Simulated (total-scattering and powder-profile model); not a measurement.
# What X-rays and neutrons weigh differently in MnSb₂O₆

MnSb₂O₆ in the trigonal space group P3̄1m, with a = 5.206 Å and c = 4.663 Å. Both functions were computed from this structure, cut at Q = 20 Å⁻¹.

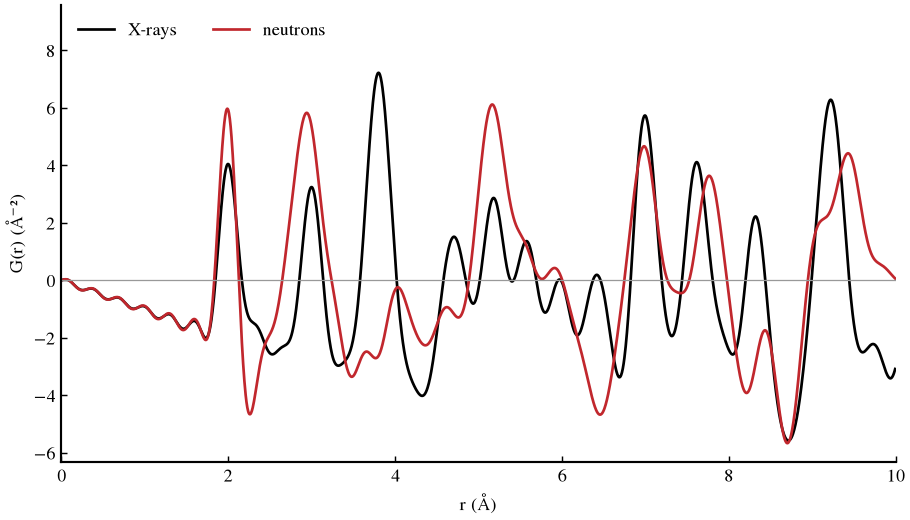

Every pair of atoms contributes at the same distance to both curves, but not with the same weight, since it counts by the product of what both atoms scatter. Sb–Sb pairs, nearest at 3.01 Å, have a weight of 6.88 with X-rays and 1.41 with neutrons (1 would be a pair of average scatterers). X-rays weigh atoms by their electrons (Sb 51, Mn 25 and O 8), neutrons by nuclear scattering lengths (Sb 5.6 fm, Mn −3.7 fm and O 5.8 fm).
